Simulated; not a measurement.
# Dielectric function of GaS

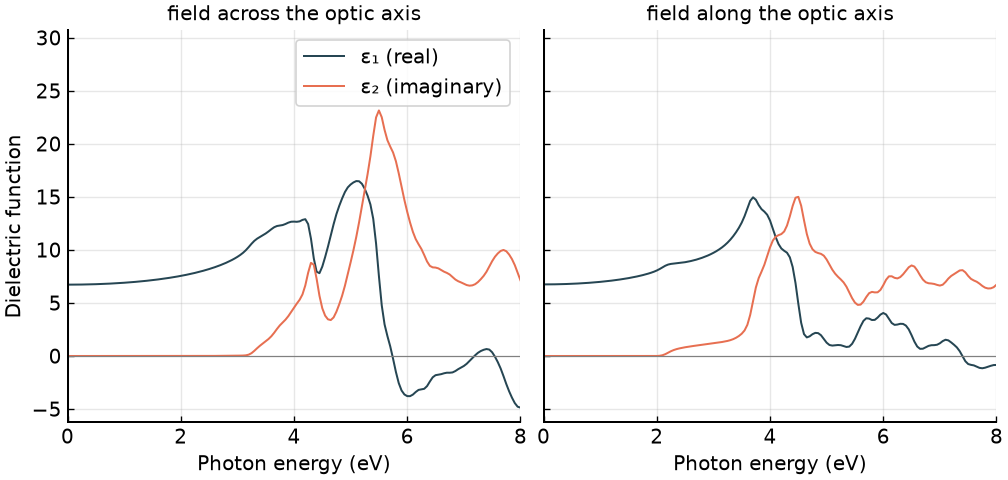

GaS in the hexagonal space group P6₃/mmc; a = 3.585 Å and c = 15.500 Å. The response was computed with r²SCAN, for independent particles, on a mesh of 9 × 9 × 2 k-points, with Gaussian lines of 0.17 eV full width.

With the ions held still, the dielectric constant at zero frequency is 6.73 with the field across the optic axis; its root, 2.59, is the refractive index between the lattice vibrations and the gap. ε₂ is largest at 5.5 eV, where it reaches 23.2, with further clear peaks at 4.3 and 7.7 eV. ε₁ first turns negative at 5.7 eV. With the field along the optic axis, ε₁ starts from 6.75 (an index of 2.60). ε₂ is largest at 4.5 eV, where it reaches 15.0, with further clear peaks at 6.5 and 7.4 eV. ε₁ turns negative at 7.4 eV. The smallest vertical gap on the mesh is 2.15 eV.

Small bumps, above all near the onset, can be left over from the k-mesh. Excitons are missing, so measured absorption is stronger near its onset. Local fields are left out too. The smallest gap of all, 1.89 eV on the mesh, is indirect; the weak absorption that sets in there needs phonons and is missing here. r²SCAN as a rule gives too small gaps, so direct absorption probably starts at a higher energy in the real crystal.

Measured cost: 3.1 min on 4 threads of Arm Neoverse V1, shared host (SCF and optical response, r2SCAN, GaS, 8 atoms, k-mesh 7×7×2, cutoff 500 eV, dense mesh 9×9×2).
